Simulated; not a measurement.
# CHF₅Si: one molecule under many settings, part 2 of 2

Gaussian basis; the settings change from run to run.

### 7 wB97M-V/cc-pVDZ

Options: a point charge of 1.00 e beside it, the search for lower states set to off.

Input file in.yaml:

```yaml
crystal:
  periodic: [false, false, false]
  atoms:
    - {symbol: F, position_ang: [1.215745, -0.544560, 1.587039]}
    - {symbol: Si, position_ang: [0.202909, -0.846907, 0.417017]}
    - {symbol: F, position_ang: [0.914743, -1.749043, -0.662632]}
    - {symbol: C, position_ang: [-0.219203, 0.829738, -0.424167]}
    - {symbol: F, position_ang: [0.862413, 1.455900, -0.903564]}
    - {symbol: F, position_ang: [-0.816515, 1.663350, 0.444698]}
    - {symbol: F, position_ang: [-1.069143, 0.649373, -1.449678]}
    - {symbol: H, position_ang: [-0.998849, -1.514949, 0.935486]}
basis:
  gaussian: {orbitals: cc-pVDZ, point_charges: [{charge: 1.00, position_ang: [4.843, -0.526, 0.309]}]}
hamiltonian: {xc: {name: wB97M-V}}
scf: {lower_state_search: off}
```

Command:

```console
$ dft run in.yaml --threads 4 --pin off --events-out ev --progress --plain --max-ram 10444MiB
```

Log:

```text
Functional definition: wB97M-V
  name "wB97M-V"
  cite "Mardirossian & Head-Gordon, J. Chem. Phys. 144, 214110 (2016) doi:10.1063/1.4952647"
  cite "Becke, J. Chem. Phys. 107, 8554 (1997) doi:10.1063/1.475007"
  cite "Vydrov & Van Voorhis, J. Chem. Phys. 133, 244103 (2010) doi:10.1063/1.3521275"
  # Of w^i u^j: cxij and so on, Table III.
  parameter omega = 0.3/bohr
  parameter cx = 0.15
  parameter cx01 = 1.007
  parameter cx10 = 0.259
  parameter css00 = 0.443
  parameter css04 = -1.437
  parameter css10 = -4.535
  parameter css20 = -3.390
  parameter css43 = 4.278
  parameter cos00 = 1.000
  parameter cos10 = 1.358
  parameter cos20 = 2.924
  parameter cos21 = -8.812
  parameter cos60 = -1.390
  parameter cos61 = 9.142
  parameter b = 6.0
  parameter c = 0.01
  gx(w, u) = 1 - cx + cx01*u + cx10*w
  gss(w, u) = css00 + css04*u^4 + css10*w + css20*w^2 + css43*w^4*u^3
  gos(w, u) = cos00 + cos10*w + (cos20 + cos21*u)*w^2 + (cos60 + cos61*u)*w^6
  exchange = spin_sum(e_x_unif_sr(omega)*gx(b97_w, b97_u_x)) + cx*exact_x_sr(omega) + exact_x_lr(omega)
  correlation = spin_sum(e_c_pw_mod_same_spin*gss(b97_w, b97_u_same))
      + integral(e_c_pw_mod_opposite_spin*gos(b97_w_opposite, b97_u_opposite)) + vv10(b, c)
these checks for a lower state are left out or cut short: stability, starts, cluster_reference, orbital_swaps, neighbouring_geometries, increment
1002 factors; integrals over basis functions are off by at most 8.4e-4 eV
232 factors; integrals over basis functions are off by at most 4.5e-6 eV
mean field evaluation 1: about -22510.0496 eV, gradient 5.3e1 eV
mean field evaluation 2: about -22509.5711 eV, gradient 6.0e1 eV
mean field evaluation 4: about -22514.7325 eV, gradient 5.1e-1 eV
mean field evaluation 8: about -22514.8744 eV, gradient 1.2e-1 eV
mean field evaluation 16: about -22514.8744 eV, gradient 3.1e-5 eV
mean field -22514.87442613 eV, -827.4063740302 hartree, gradient 4.3e-6 eV, S^2 0.000000; 0 other end points of the search recorded, 0 dependent functions left out
reference -22514.87445668 eV, -827.4063751528 hartree; 33, 33 occupied and 74, 74 virtual orbitals, 1002 factors
Total energy: -22514.87445668 eV, -827.4063751528 hartree
Checks for a lower state left out: stability, starts, cluster_reference, orbital_swaps, neighbouring_geometries, increment
```

Wall time 2.8 s (4 threads of Arm Neoverse V2, shared host).

### 8 rPW86-PBE/def2-SVPD

This run has multiplicity 3, D3(BJ) with three-body dispersion, the search for lower states set to full.

in.yaml, as its differences from that of step 7:

```diff
@@ -12,4 +12,6 @@
 basis:
-  gaussian: {orbitals: cc-pVDZ, point_charges: [{charge: 1.00, position_ang: [4.843, -0.526, 0.309]}]}
-hamiltonian: {xc: {name: wB97M-V}}
-scf: {lower_state_search: off}
+  gaussian: {orbitals: def2-SVPD}
+magnetization: {spin_polarized: true, initial_magnetization: 2}
+hamiltonian: {xc: {name: rPW86-PBE}, dispersion: d3bjatm}
+scf: {lower_state_search: full}
+output: {forces: true}
```

The command is unchanged.

Log:

```text
Functional definition: rPW86-PBE
  name "rPW86-PBE"
  cite "Murray, Lee & Langreth, J. Chem. Theory Comput. 5, 2754 (2009) doi:10.1021/ct900365q"
  cite "Perdew, Burke & Ernzerhof, Phys. Rev. Lett. 77, 3865 (1996) doi:10.1103/PhysRevLett.77.3865"
  parent pbe
  exchange = rpw86_x
  correlation = pbe_c
1386 factors; their error is unknown
mean field evaluation 1: about -22524.6749 eV, gradient 4.2e1 eV
mean field evaluation 2: about -22483.9101 eV, gradient 1.1e2 eV
mean field evaluation 4: about -22529.1978 eV, gradient 1.1e1 eV
mean field evaluation 8: about -22529.9529 eV, gradient 4.2e-1 eV
mean field evaluation 16: about -22529.8956 eV, gradient 2.5e-3 eV
mean field evaluation 32: about -22529.8956 eV, gradient 7.5e-5 eV
mean field evaluation 64: about -22529.8776 eV, gradient 2.7e0 eV
mean field evaluation 96: about -22529.4970 eV, gradient 6.5e0 eV
mean field evaluation 128: about -22529.9191 eV, gradient 3.8e-2 eV
mean field evaluation 160: about -22529.8956 eV, gradient 4.7e-2 eV
mean field evaluation 192: about -22529.8956 eV, gradient 5.6e-3 eV
mean field evaluation 224: about -22529.8956 eV, gradient 5.1e-3 eV
mean field evaluation 256: about -22529.8956 eV, gradient 3.4e-2 eV
mean field evaluation 288: about -22529.8956 eV, gradient 3.8e-2 eV
mean field evaluation 320: about -22529.9154 eV, gradient 2.7e-3 eV
mean field evaluation 352: about -22529.9154 eV, gradient 1.7e-3 eV
mean field evaluation 384: about -22529.8928 eV, gradient 1.1e0 eV
mean field -22529.91914239 eV, -827.9592571553 hartree, gradient 2.9e-6 eV, S^2 2.001857; 16 other end points of the search recorded, 0 dependent functions left out
the calculation of the forces begins
reference -22529.91927818 eV, -827.9592621453 hartree; 34, 32 occupied and 133, 135 virtual orbitals, 1386 factors
Total energy: -22530.05873296 eV, -827.9643870141 hartree
Atom 0 at     1.215745    -0.544560     1.587039 Å, force     1.532673     0.911007     2.285908 eV/Å
Atom 1 at     0.202909    -0.846907     0.417017 Å, force    -1.977045    -0.879942     0.071988 eV/Å
Atom 2 at     0.914743    -1.749043    -0.662632 Å, force     0.859062    -1.176601    -1.967049 eV/Å
Atom 3 at    -0.219203     0.829738    -0.424167 Å, force    -1.098586     0.989824     0.957442 eV/Å
Atom 4 at     0.862413     1.455900    -0.903564 Å, force     1.845650     1.023996    -1.384335 eV/Å
Atom 5 at    -0.816515     1.663350     0.444698 Å, force    -0.160742     0.002920     1.091051 eV/Å
Atom 6 at    -1.069143     0.649373    -1.449678 Å, force    -0.437402    -0.405591    -1.690881 eV/Å
Atom 7 at    -0.998849    -1.514949     0.935486 Å, force    -0.563609    -0.465613     0.635876 eV/Å
Dipole moment:    -0.250703     0.170727    -0.067844 e Å
```

Wall time 1.8 min (4 threads of Arm Neoverse V2, shared host); peak memory 0.64 GiB.

Largest force 2.899 eV/Å, dipole 1.49 D, ⟨S²⟩ 2.002.

### 9 wPBEh/6-31++G**

This run has atoms shaken by 0.03 Å.

Input file in.yaml:

```yaml
crystal:
  periodic: [false, false, false]
  atoms:
    - {symbol: F, position_ang: [1.181295, -0.521949, 1.581986]}
    - {symbol: Si, position_ang: [0.207949, -0.803407, 0.457046]}
    - {symbol: F, position_ang: [0.897608, -1.733807, -0.717420]}
    - {symbol: C, position_ang: [-0.243462, 0.807464, -0.427919]}
    - {symbol: F, position_ang: [0.888014, 1.483277, -0.903760]}
    - {symbol: F, position_ang: [-0.738153, 1.601743, 0.457215]}
    - {symbol: F, position_ang: [-1.070863, 0.712082, -1.412979]}
    - {symbol: H, position_ang: [-1.053617, -1.501694, 0.896638]}
basis:
  gaussian: {orbitals: "6-31++G**"}
hamiltonian: {xc: {name: wPBEh}}
```

The command is unchanged.

Log:

```text
Functional definition: wPBEh
  name "wPBEh"
  cite "Heyd, Scuseria & Ernzerhof, J. Chem. Phys. 118, 8207 (2003) doi:10.1063/1.1564060"
  cite "Krukau, Vydrov, Izmaylov & Scuseria, J. Chem. Phys. 125, 224106 (2006) doi:10.1063/1.2404663"
  cite "Heyd & Scuseria, J. Chem. Phys. 120, 7274 (2004) doi:10.1063/1.1668634"
  cite "Ernzerhof & Perdew, J. Chem. Phys. 109, 3313 (1998) doi:10.1063/1.476928"
  cite "Perdew, Burke & Ernzerhof, Phys. Rev. Lett. 77, 3865 (1996) doi:10.1103/PhysRevLett.77.3865"
  parent pbe
  parameter a = 0.25
  parameter omega = 0.11/bohr
  exchange = wpbe_x - a*pbe_x_sr(omega) + a*exact_x_sr(omega)
  correlation = pbe_c
1268 factors; their error is unknown
108 factors; integrals over basis functions are off by at most 7.4e-7 eV
mean field evaluation 1: about -22498.9181 eV, gradient 5.2e1 eV
mean field evaluation 2: about -22493.6408 eV, gradient 8.0e1 eV
mean field evaluation 4: about -22502.6650 eV, gradient 2.4e0 eV
mean field evaluation 8: about -22502.6738 eV, gradient 3.5e-2 eV
mean field evaluation 16: about -22502.7630 eV, gradient 5.7e-5 eV
mean field -22502.76298866 eV, -826.9612869127 hartree, gradient 5.7e-5 eV, S^2 0.000000; 0 other end points of the search recorded, 0 dependent functions left out
reference -22502.76305576 eV, -826.9612893786 hartree; 33, 33 occupied and 110, 110 virtual orbitals, 1268 factors
Total energy: -22502.76305576 eV, -826.9612893786 hartree
```

Wall time 2.1 s (4 threads of Arm Neoverse V2, shared host).

### 10 BLYP/def2-mTZVPP

Options: D4 dispersion, high accuracy.

Input file in.yaml:

```yaml
crystal:
  periodic: [false, false, false]
  atoms:
    - {symbol: F, position_ang: [1.215745, -0.544560, 1.587039]}
    - {symbol: Si, position_ang: [0.202909, -0.846907, 0.417017]}
    - {symbol: F, position_ang: [0.914743, -1.749043, -0.662632]}
    - {symbol: C, position_ang: [-0.219203, 0.829738, -0.424167]}
    - {symbol: F, position_ang: [0.862413, 1.455900, -0.903564]}
    - {symbol: F, position_ang: [-0.816515, 1.663350, 0.444698]}
    - {symbol: F, position_ang: [-1.069143, 0.649373, -1.449678]}
    - {symbol: H, position_ang: [-0.998849, -1.514949, 0.935486]}
basis:
  gaussian: {orbitals: def2-mTZVPP}
hamiltonian: {xc: {name: BLYP}, dispersion: d4}
accuracy: high
output: {forces: true}
```

Launched as before.

Log:

```text
Functional definition: BLYP
  name "BLYP"
  cite "Becke, Phys. Rev. A 38, 3098 (1988) doi:10.1103/PhysRevA.38.3098"
  cite "Lee, Yang & Parr, Phys. Rev. B 37, 785 (1988) doi:10.1103/PhysRevB.37.785"
  parameter beta = 0.0042
  parameter a = 0.04918
  parameter b = 0.132
  parameter c = 0.2533
  parameter d = 0.349
  exchange = b88_x(beta = beta)
  correlation = lyp_c(a = a, b = b, c = c, d = d)
3404 factors; integrals over basis functions are off by at most 1.7e-8 eV
mean field evaluation 1: about -22518.3397 eV, gradient 6.6e1 eV
mean field evaluation 2: about -22501.9999 eV, gradient 1.3e2 eV
mean field evaluation 4: about -22523.7373 eV, gradient 4.1e0 eV
mean field evaluation 8: about -22523.7609 eV, gradient 1.2e-1 eV
mean field evaluation 16: about -22523.7609 eV, gradient 9.8e-6 eV
mean field -22523.76087512 eV, -827.7329450072 hartree, gradient 3.0e-8 eV, S^2 0.000000; 0 other end points of the search recorded, 0 dependent functions left out
the calculation of the forces begins
reference -22523.76092745 eV, -827.7329469302 hartree; 33, 33 occupied and 138, 138 virtual orbitals, 3404 factors
Total energy: -22524.14010789 eV, -827.7468815545 hartree
Atom 0 at     1.215745    -0.544560     1.587039 Å, force     0.729505     0.210185     0.863534 eV/Å
Atom 1 at     0.202909    -0.846907     0.417017 Å, force    -1.064853     0.171483     0.050684 eV/Å
Atom 2 at     0.914743    -1.749043    -0.662632 Å, force     0.509328    -0.671102    -0.782515 eV/Å
Atom 3 at    -0.219203     0.829738    -0.424167 Å, force     0.265701    -0.955540     0.476043 eV/Å
Atom 4 at     0.862413     1.455900    -0.903564 Å, force     1.230514     0.652969    -0.513634 eV/Å
Atom 5 at    -0.816515     1.663350     0.444698 Å, force    -0.655648     0.892475     0.999484 eV/Å
Atom 6 at    -1.069143     0.649373    -1.449678 Å, force    -0.939896    -0.248195    -1.131551 eV/Å
Atom 7 at    -0.998849    -1.514949     0.935486 Å, force    -0.074650    -0.052275     0.037954 eV/Å
Dipole moment:    -0.171367    -0.227095     0.144505 e Å
```

It took 7 s on 4 threads of Arm Neoverse V2, shared host; peak memory 0.73 GiB.

Largest force 1.492 eV/Å, dipole 1.53 D.

### 11 All runs side by side

```tsv
level	charge	multiplicity	geometry	functions	energy (eV)	time
MP2/def2-mTZVPP	0	1	relaxed	171	-22486.621	1 s
B2GP-PLYP/aug-cc-pVTZ	0	1	relaxed	349	-22511.087	41 s
wB97M-V/aug-cc-pVDZ	0	1	shaken	174	-22516.159	7 s
HF/pcseg-2	0	1	relaxed	228	-22447.857	1.1 s
PBE0-DH/6-31G*	1	2	relaxed	111	-22485.733	27 s
wB97M-V/cc-pVDZ	0	1	relaxed, point charge	107	-22514.874	2.8 s
rPW86-PBE/def2-SVPD	0	3	relaxed	167	-22530.059	1.8 min
wPBEh/6-31++G**	0	1	shaken	143	-22502.763	2.1 s
BLYP/def2-mTZVPP	0	1	relaxed	171	-22524.140	7 s
```

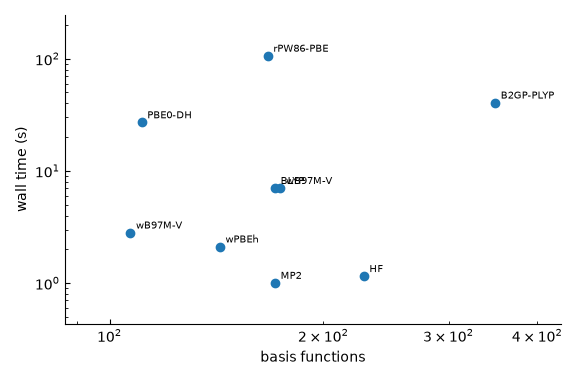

Wall time against the number of basis functions (shared host).

### 12 Summary of results

This closing draws on all 2 parts.

| quantity | value |
| --- | --- |
| runs | 9 |
| quickest | MP2/def2-mTZVPP, 1 s |
| slowest | rPW86-PBE/def2-SVPD, 1.8 min |
| spread of total energies, same state and geometry | 76.3 eV |
| dipole, same state and geometry | 1.53 to 1.73 D |

What this shows: Run time spans a factor of 106, from MP2/def2-mTZVPP to rPW86-PBE/def2-SVPD. The jobs differ in tasks and options as well as level. The totals spread over 76 eV; they can't be compared across methods or bases. At the PBE0-D4/def2-TZVP geometry and in the same state, the sound runs without point charges leave forces up to 1.49 eV/Å (BLYP/def2-mTZVPP), against 3.4 eV/Å where the atoms were moved.
